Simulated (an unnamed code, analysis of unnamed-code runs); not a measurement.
# MgH2(010): segregation of In_Mg

How does the energy of In_Mg change with depth under the (010) face of MgH2? Model: a cell of 96 host atoms with 1 Mg taken out and 1 In put in, a symmetric slab with vacuum.

Calculated with the unnamed code; plane-wave PAW DFT, PBE and HSE06; a slab with vacuum, neutral defects.

## (1) The structure

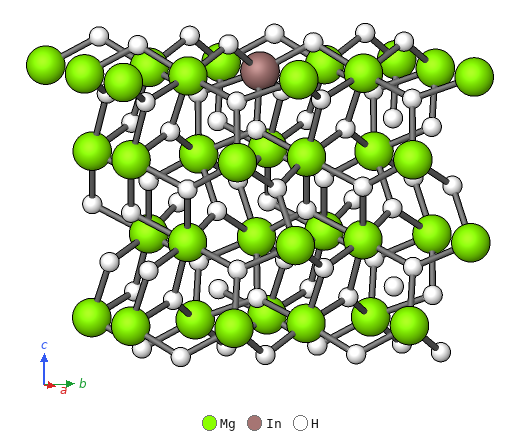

Start, viewed from the side, with the c axis up; magnesium green, indium brown, hydrogen white. Bonds to atoms that aren't drawn are left out. Some periodic images of atoms are drawn too.

The cell holds 96 atoms: 31 Mg, 1 In and 64 H. Cell: a = 8.958 Å, b = 10.785 Å, c = 22.000 Å, α = 90.0°, β = 90.0°, γ = 90.0°. It derives from MgH2 (space group Pbcn), repeated 2×2×1. Vacuum lies along c. Nearest the centre at fractional (0.524, 0.337, 0.668): In6 at 0.00 Å, H68 at 1.84 Å, H70 at 1.87 Å, H66 at 1.91 Å, H17 at 2.00 Å, H23 at 2.08 Å, Mg8 at 3.06 Å, H96 at 3.07 Å.

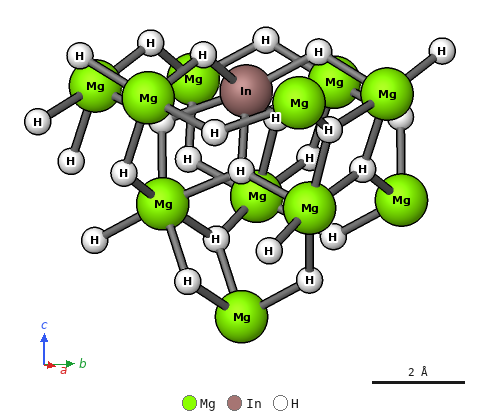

The atoms within 5 Å of the centre.

The cell's shortest repeat is 9.0 Å.

## (2) The clean slab

The slab is cut stoichiometric, symmetric and without a dipole, at the in-plane lattice of the database's bulk structure, and all its atoms relax. Miller indices refer to pymatgen's conventional standard cell, whose axes can be ordered otherwise than in the space-group symbol.

File slab/input.yaml:

```yaml
crystal:
  lattice:
    - [4.479072, 0.0, 0.0]
    - [0.0, 5.392622, 0.0]
    - [0.0, 0.0, 22.0]
  atoms:
    - { symbol: Mg, position: [0.5, 0.8315276, 0.3331078] }
    - { symbol: Mg, position: [1.0, 0.6684724, 0.4443693] }
    - { symbol: Mg, position: [0.5, 0.1684724, 0.4443693] }
    - { symbol: Mg, position: [1.0, 0.3315276, 0.3331078] }
    - { symbol: Mg, position: [0.5, 0.8315276, 0.5556307] }
    - { symbol: Mg, position: [1.0, 0.6684724, 0.6668922] }
    - { symbol: Mg, position: [0.5, 0.1684724, 0.6668922] }
    - { symbol: Mg, position: [1.0, 0.3315276, 0.5556307] }
    - { symbol: H, position: [0.7276925, 0.8910687, 0.4065821] }
    - { symbol: H, position: [0.2276925, 0.6089313, 0.370895] }
    - { symbol: H, position: [0.7723075, 0.6089313, 0.2953207] }
    - { symbol: H, position: [0.2723075, 0.8910687, 0.4821564] }
    - { symbol: H, position: [0.7276925, 0.1089313, 0.2953207] }
    - { symbol: H, position: [0.2276925, 0.3910687, 0.4821564] }
    - { symbol: H, position: [0.7723075, 0.3910687, 0.4065821] }
    - { symbol: H, position: [0.2723075, 0.1089313, 0.370895] }
    - { symbol: H, position: [0.7276925, 0.8910687, 0.629105] }
    - { symbol: H, position: [0.2276925, 0.6089313, 0.5934179] }
    - { symbol: H, position: [0.7723075, 0.6089313, 0.5178436] }
    - { symbol: H, position: [0.2723075, 0.8910687, 0.7046793] }
    - { symbol: H, position: [0.7276925, 0.1089313, 0.5178436] }
    - { symbol: H, position: [0.2276925, 0.3910687, 0.7046793] }
    - { symbol: H, position: [0.7723075, 0.3910687, 0.629105] }
    - { symbol: H, position: [0.2723075, 0.1089313, 0.5934179] }
basis:
  ecutwfc: 420
  xc_grid: 2
hamiltonian:
  xc: pbe
  pseudopotentials: { kind: paw, paw: { folder: soft_1 } }
kpoints:
  mp_grid: { grid: [4, 4, 1] }
scf:
  occupations: { method: fermi_dirac, width: 0.01 }
  max_iter: 80
relax:
  f_tol: 0.01
  max_steps: 100
  random_displacement: { amplitude: 0.03, seed: 7060 }
output:
  forces: true
  eigenvalues: true
```

On the command line:

```console
$ dft run input.yaml --threads 32 --pin off --max-ram 84787MiB --backend cuda --events-out ev --progress --plain --runs-dir out --max-vram 78GiB
```

Numbers of over 12 decimals in the logs are rounded to 6 here.

Output:

```text
[...]
Engine: dft, aarch64-unknown-linux-gnu
[...]
Pseudopotential: Mg, paw, valence charge 10, recommended cutoff 420 eV (normal), soft_1/Mg.paw
Pseudopotential: H, paw, valence charge 1, recommended cutoff 420 eV (normal), soft_1/H.paw
Functional definition: PBE
[...]
Crystal: 24 atoms, lattice volume = 531.387 Å³
Basis set: ecut = 420 eV, 10413 PW (Γ), exchange–correlation on 60×80×300 points (8 copies of the dense FFT grid, shifted against one another)
Bands: 72, of which v1, the nominal top of the filled ones, is band 48 counted from 1 (47 counted from 0)
[...]
k-points: 10 of 16 (time reversal used)
[...]
relax step   1: F+E_penalty+E_count = -15646.34367258 eV  Δ(F+E_penalty+E_count) = +0.000e0 eV  max|allowed force component| = 9.706e-1 eV/Å  Δτ_max = 0.0000 Å  (9 SCF iters, dr2 threshold 2.50e-6 eV, [...]
[...]
preconditioner: auto → Resta (q_TF=auto, 2.051 Å⁻¹)  ε∞=2.0  [insulator: Δε(μ)=2.489 eV  Ē_g=9.008 eV  σ=0.010 eV  W_gap=1.00  n_scr=86 (ndim 8)  ℏωp=9.1 eV  f_vac=0.508  D(μ)=0.00/eV (n_scr^D=0)  ε∞_ [...]
SCF iter   2: F=—  HF=-15646.828807 eV  |F-HF|=—  |Δ(HF+E_count)|=   4.59e-2  Δρ=3.50e-3  dr2=6.61e-2  ethr=3.40e-4  ⟨swp⟩=2.4  Hψ=691  notcnv=0  defer=184
[...]
SCF iter   6: F=-15646.829664 eV  HF=-15646.829664 eV  |F-HF|=3.08e-8  |Δ(HF+E_count)|=   7.00e-6  Δρ=8.14e-6  dr2=6.95e-7  ethr=1.00e-8  ⟨swp⟩=15.5  Hψ=3721  notcnv=0
[...]
SCF 6 converged in 5 iterations: F = -15646.959083 eV  dr2 = 6.19e-9
relax step   6: F+E_penalty+E_count = -15646.95908275 eV  Δ(F+E_penalty+E_count) = -1.517e-4 eV  max|allowed force component| = 5.768e-3 eV/Å  Δτ_max = 0.0107 Å  (5 SCF iters, accepted)
SCF converged after 5 iterations
[...]
--- Relaxed structure (6 steps of the walk, 6 accepted, 0 SCFs on fresh bases) ---
[...]
```

Run time: 4.6 s. Hardware: 1 × NVIDIA GB200 with 32 threads of Arm Neoverse V2, shared host; peak memory 1.1 GiB.

Step by step:

| step | energy less that of the first step (eV) | largest force component (eV/Å) |
| --- | --- | --- |
| 1 | 0.0000 | 0.9706 |
| 2 | -0.4860 | 0.2790 |
| 3 | -0.5764 | 0.1712 |
| 4 | -0.6130 | 0.0327 |
| 5 | -0.6153 | 0.0091 |
| 6 | -0.6154 | 0.0058 |

The atoms that moved most (Å, from the sites as typed, ahead of the random displacement, the mean shift of all atoms taken out):

| atom | dx | dy | dz | length |
| --- | --- | --- | --- | --- |
| H20 | -0.276 | 0.278 | 0.069 | 0.398 |
| H11 | -0.276 | -0.277 | -0.069 | 0.397 |
| H22 | 0.276 | 0.277 | 0.069 | 0.397 |
| H13 | 0.276 | -0.277 | -0.069 | 0.397 |
| Mg4 | -0.212 | -0.034 | -0.026 | 0.216 |
| Mg7 | -0.212 | 0.034 | 0.026 | 0.216 |
| Mg6 | 0.212 | 0.034 | 0.026 | 0.216 |
| Mg1 | 0.211 | -0.033 | -0.026 | 0.216 |

Final coordinates:

```
Mg H
1.0
     4.47907    0.00000    0.00000
     0.00000    5.39262    0.00000
     0.00000    0.00000   22.00000
Mg H
8 16
Direct
  0.54848 0.82563 0.33174
  0.01077 0.66290 0.44318
  0.49182 0.16292 0.44318
  0.95395 0.32562 0.33173
  0.51080 0.83771 0.55642
  0.04855 0.67505 0.66786
  0.45398 0.17508 0.66787
  0.99182 0.33768 0.55643
  0.73175 0.88686 0.40864
  0.20754 0.62376 0.36316
  0.71193 0.55783 0.29199
  0.27397 0.88955 0.48179
  0.79053 0.05782 0.29198
  0.22865 0.38960 0.48180
  0.77075 0.38696 0.40863
  0.29505 0.12386 0.36315
  0.70764 0.87682 0.63644
  0.23178 0.61374 0.59098
  0.77393 0.61103 0.51781
  0.21195 0.94285 0.70762
  0.72864 0.11101 0.51780
  0.29052 0.44282 0.70763
  0.79509 0.37666 0.63646
  0.27077 0.11366 0.59098
```

With the common shift taken out, atoms move by up to 0.40 Å from the bulk-cut sites, and by up to 0.17 Å along the normal.

On a dense mesh the slab's energy differs by under 1 meV an atom, so the sampling is kept; the layers are compared at one sampling, where most of this error should cancel, which was not tested.

## (3) Does the supercell reconstruct?

The clean supercell is relaxed from displaced atoms, since a reconstruction that only the larger cell allows would otherwise be counted to the defect.

File pristine.relax/input.yaml:

```yaml
crystal:
  lattice:
    - [8.958144, 0.0, 0.0]
    - [0.0, 10.785244, 0.0]
    - [0.0, 0.0, 22.0]
  atoms:
    - { symbol: Mg, position: [0.27423933, 0.41281482, 0.33174022] }
    - { symbol: Mg, position: [0.5053858, 0.33144771, 0.44317816] }
    - { symbol: Mg, position: [0.24590789, 0.08146158, 0.44318236] }
    - { symbol: Mg, position: [0.47697676, 0.16280929, 0.33173338] }
[... 86 atom lines left out ...]
    - { symbol: H, position: [0.8869671, 0.80551451, 0.51781359] }
    - { symbol: H, position: [0.6059732, 0.97142696, 0.70762032] }
    - { symbol: H, position: [0.86432174, 0.55550367, 0.51780187] }
    - { symbol: H, position: [0.64525823, 0.72140791, 0.70762776] }
    - { symbol: H, position: [0.89754735, 0.68832849, 0.63646229] }
    - { symbol: H, position: [0.6353865, 0.55682817, 0.59097973] }
basis:
  ecutwfc: 420
  xc_grid: 2
hamiltonian:
  xc: pbe
  pseudopotentials: { kind: paw, paw: { folder: soft_1 } }
kpoints:
  mp_grid: { grid: [2, 2, 1] }
scf:
  occupations: { method: fermi_dirac, width: 0.01 }
  max_iter: 100
output:
  forces: true
relax:
  f_tol: 0.015
  max_steps: 80
  random_displacement: { amplitude: 0.05, seed: 7069 }
```

Output:

```text
[...]
Crystal: 96 atoms, lattice volume = 2125.547 Å³
Basis set: ecut = 420 eV, 41501 PW (Γ), exchange–correlation on 120×150×300 points (8 copies of the dense FFT grid, shifted against one another)
Bands: 288, of which v1, the nominal top of the filled ones, is band 192 counted from 1 (191 counted from 0)
[...]
k-points: 4
[...]
SCF 1 converged in 7 iterations: F = -62587.258304 eV  dr2 = 2.09e-6
[...]
relax step   1: F+E_penalty+E_count = -62587.25830423 eV  Δ(F+E_penalty+E_count) = +0.000e0 eV  max|allowed force component| = 5.548e-1 eV/Å  Δτ_max = 0.0000 Å  (7 SCF iters, dr2 threshold 5.63e-6 eV, [...]
[...]
SCF 4 converged in 6 iterations: F = -62587.836428 eV  dr2 = 4.12e-9
relax step   4: F+E_penalty+E_count = -62587.83642775 eV  Δ(F+E_penalty+E_count) = -2.616e-3 eV  max|allowed force component| = 5.210e-3 eV/Å  Δτ_max = 0.0154 Å  (6 SCF iters, accepted)
SCF converged after 6 iterations
[...]
```

The job ended after 4 s (1 × NVIDIA GB200 with 32 threads; peak memory 1.3 GiB; 16 s of CPU time).

Atoms end at most 0.01 Å from the small cell's positions, so the small cell's structure is at least a local minimum.

## (4) The defect, layer by layer

Each layer's defect is relaxed from random displacements. Layer 1 is shown in full.

File layer1_M1.relax/input.yaml:

```yaml
crystal:
  lattice:
    - [8.958144, 0.0, 0.0]
    - [0.0, 10.785244, 0.0]
    - [0.0, 0.0, 22.0]
  atoms:
    - { symbol: Mg, position: [0.27424739, 0.41300951, 0.33178027] }
    - { symbol: Mg, position: [0.50537924, 0.33160301, 0.44319838] }
[... 2 atom lines left out ...]
    - { symbol: Mg, position: [0.25537743, 0.41866841, 0.55638834] }
    - { symbol: In, position: [0.52437746, 0.33730234, 0.66778951] }
    - { symbol: Mg, position: [0.22720439, 0.08728121, 0.66782343] }
    - { symbol: Mg, position: [0.49589123, 0.16865934, 0.55638279] }
[... 3 atom lines left out ...]
    - { symbol: H, position: [0.13692469, 0.44498027, 0.48182489] }
[... 4 atom lines left out ...]
    - { symbol: H, position: [0.3537108, 0.43839875, 0.63647766] }
    - { symbol: H, position: [0.11586692, 0.30672082, 0.59095136] }
    - { symbol: H, position: [0.38695041, 0.30534367, 0.51776942] }
    - { symbol: H, position: [0.1058316, 0.47120463, 0.70757872] }
    - { symbol: H, position: [0.36433247, 0.05535567, 0.51777287] }
    - { symbol: H, position: [0.14527041, 0.22115347, 0.70757305] }
    - { symbol: H, position: [0.39753946, 0.18842493, 0.63638869] }
    - { symbol: H, position: [0.13542748, 0.05667991, 0.59097477] }
[... 5 atom lines left out ...]
    - { symbol: Mg, position: [0.52419339, 0.83722456, 0.66778156] }
    - { symbol: Mg, position: [0.22689228, 0.58730177, 0.66782104] }
    - { symbol: Mg, position: [0.49582344, 0.6686344, 0.55637228] }
[... 8 atom lines left out ...]
    - { symbol: H, position: [0.35376351, 0.93844425, 0.63638671] }
[... 2 atom lines left out ...]
    - { symbol: H, position: [0.10635211, 0.9711358, 0.70762906] }
    - { symbol: H, position: [0.36417228, 0.55536625, 0.51779905] }
    - { symbol: H, position: [0.14507008, 0.72110725, 0.7076662] }
    - { symbol: H, position: [0.39738049, 0.68842884, 0.63641364] }
    - { symbol: H, position: [0.13536645, 0.55667895, 0.59096762] }
[... 4 atom lines left out ...]
    - { symbol: Mg, position: [0.7554125, 0.41869118, 0.55635364] }
    - { symbol: Mg, position: [1.02420449, 0.33722394, 0.66782023] }
    - { symbol: Mg, position: [0.7269024, 0.08718585, 0.66781055] }
    - { symbol: Mg, position: [0.99595443, 0.16866856, 0.55640414] }
[... 3 atom lines left out ...]
    - { symbol: H, position: [0.63687523, 0.44494871, 0.48183459] }
[... 1 atom line left out ...]
    - { symbol: H, position: [0.61430657, 0.19496333, 0.48178508] }
[... 2 atom lines left out ...]
    - { symbol: H, position: [0.85380843, 0.43841283, 0.63632283] }
    - { symbol: H, position: [0.61589454, 0.30667549, 0.59092559] }
    - { symbol: H, position: [0.88699333, 0.30529149, 0.51776558] }
    - { symbol: H, position: [0.60643105, 0.47103804, 0.70760045] }
    - { symbol: H, position: [0.86429979, 0.05534803, 0.51782526] }
    - { symbol: H, position: [0.64497097, 0.2209959, 0.70758237] }
    - { symbol: H, position: [0.89750256, 0.18840069, 0.63643624] }
    - { symbol: H, position: [0.63542084, 0.05667051, 0.59093544] }
[... 6 atom lines left out ...]
    - { symbol: Mg, position: [0.72710284, 0.58727783, 0.66777297] }
[... 9 atom lines left out ...]
    - { symbol: H, position: [0.85364504, 0.93834096, 0.63651614] }
    - { symbol: H, position: [0.61590683, 0.80662384, 0.59095006] }
[... 1 atom line left out ...]
    - { symbol: H, position: [0.60584367, 0.97112824, 0.70758121] }
    - { symbol: H, position: [0.86418657, 0.55545631, 0.51776756] }
    - { symbol: H, position: [0.64501814, 0.72105156, 0.70754686] }
    - { symbol: H, position: [0.89759421, 0.68842511, 0.63644634] }
    - { symbol: H, position: [0.63523007, 0.55661503, 0.59097934] }
basis:
  ecutwfc: 420
  xc_grid: 2
hamiltonian:
  xc: pbe
  pseudopotentials: { kind: paw, paw: { folder: soft_1 } }
kpoints:
  mp_grid: { grid: [2, 2, 1] }
magnetization:
  spin_polarized: true
  initial_magnetization: 1
  spin_locking: { lock_magnetization: hard }
scf:
  occupations: { method: fermi_dirac, width: 0.01 }
  max_iter: 100
output:
  forces: true
relax:
  f_tol: 0.03
  max_steps: 90
  random_displacement: { amplitude: 0.05, seed: 7061 }
```

Output:

```text
[...]
Crystal: 96 atoms, lattice volume = 2125.547 Å³
Basis set: ecut = 420 eV, 41501 PW (Γ), exchange–correlation on 120×150×300 points (8 copies of the dense FFT grid, shifted against one another)
Bands: 290, of which v1, the nominal top of the filled ones, is band 194 counted from 1 (193 counted from 0)
[...]
SCF 1 converged in 8 iterations: F = -66258.866087 eV  dr2 = 9.44e-7
[...]
relax step   1: F+E_penalty+E_count = -66258.86608712 eV  Δ(F+E_penalty+E_count) = +0.000e0 eV  max|allowed force component| = 9.882e-1 eV/Å  Δτ_max = 0.0000 Å  (8 SCF iters, dr2 threshold 2.25e-5 eV, [...]
[...]
SCF 6 converged in 2 iterations: F = -66259.887188 eV  dr2 = 1.08e-8
relax step   6: F+E_penalty+E_count = -66259.88718750 eV  Δ(F+E_penalty+E_count) = -3.172e-9 eV  max|allowed force component| = 1.918e-2 eV/Å  Δτ_max = 0.0000 Å  (2 SCF iters, accepted)
SCF converged after 2 iterations
[...]
```

Run time: 8.4 s. Hardware: 1 × NVIDIA GB200 with 32 threads; peak memory 1.5 GiB.

Relaxation path:

| step | energy less that of the first step (eV) | largest force component (eV/Å) |
| --- | --- | --- |
| 1 | 0.0000 | 0.9882 |
| 2 | -0.7994 | 0.3699 |
| 3 | -0.9827 | 0.1440 |
| 4 | -1.0137 | 0.0829 |
| 5 | -1.0211 | 0.0192 |
| 6 | -1.0211 | 0.0192 |

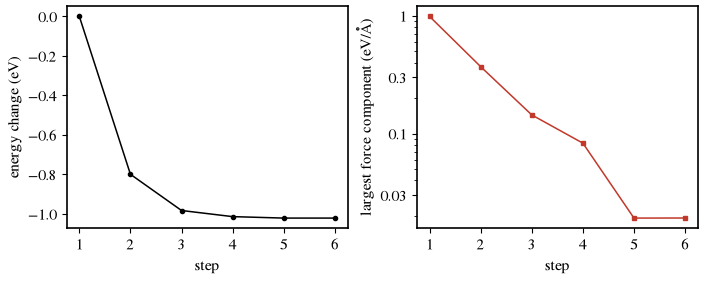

Energy and largest force along the relaxation.

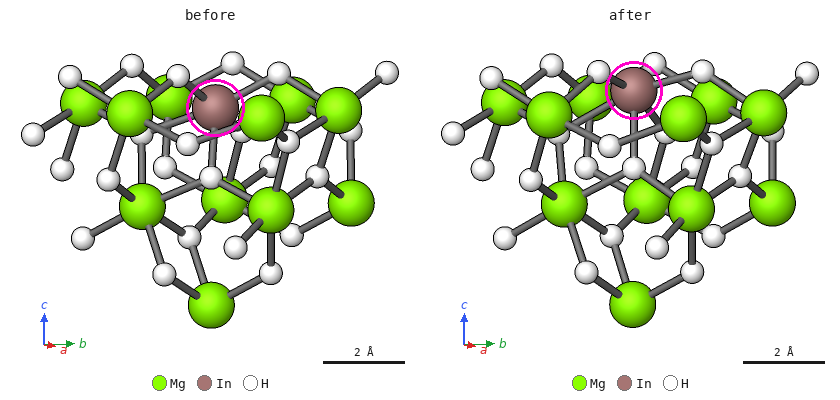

Before and after: the atoms that start within 5 Å of the centre. In6, which moves most, is ringed if it is among them.

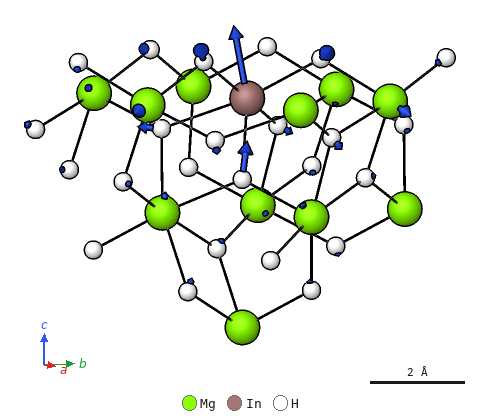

Displacements in the relaxation from the typed sites near the centre, exaggerated, the mean shift taken out; the longest in the cell stands for 0.44 Å.

The atoms that moved most (Å, from the sites as typed, ahead of the random displacement, the mean shift of all atoms taken out):

| atom | dx | dy | dz | length |
| --- | --- | --- | --- | --- |
| In6 | -0.083 | -0.061 | 0.428 | 0.440 |
| H68 | 0.261 | -0.013 | 0.065 | 0.269 |
| H70 | 0.197 | -0.078 | 0.113 | 0.240 |
| H66 | -0.060 | 0.046 | 0.228 | 0.240 |
| Mg55 | 0.109 | -0.085 | -0.028 | 0.142 |
| Mg79 | 0.110 | 0.062 | -0.058 | 0.139 |
| H23 | -0.043 | -0.115 | 0.009 | 0.123 |
| H22 | -0.091 | -0.022 | 0.001 | 0.094 |

Neighbours of In6 at the end:

| atom | distance (Å) |
| --- | --- |
| H68 | 1.910 |
| H70 | 1.944 |
| H66 | 2.082 |
| H17 | 2.209 |
| H23 | 2.278 |
| Mg8 | 3.326 |
| Mg55 | 3.412 |
| H96 | 3.415 |

All relaxations:

| layer | depth (Å) | moment (μB) | outcome | structures computed | largest displacement from the input (Å) | time |
| --- | --- | --- | --- | --- | --- | --- |
| 1 | 0.88 | 1 | converged | 6 | 0.44 | 8.4 s |
| 2 | 3.33 | 1 | converged | 11 | 1.21 | 17 s |

The relaxation ends 11 meV an atom lower than the displaced start, with a largest force component of 0.019 eV/Å.

(Continued in part 2 of 2.)

[Logs are printed without paths, hosts, clocks, repeated set-up lines and the standing remarks that a program may print on its own settings, such as how far it seeks lower states.]

[Hosts, paths, dates, database ids (printed as entryN), source tags and the programs' standing remarks are cut or masked in the printed files.]

[Maps of the electrostatic potential energy from the unnamed code leave out the sawtooth potential of an applied field or a dipole correction, so their vacuum need not be flat.]
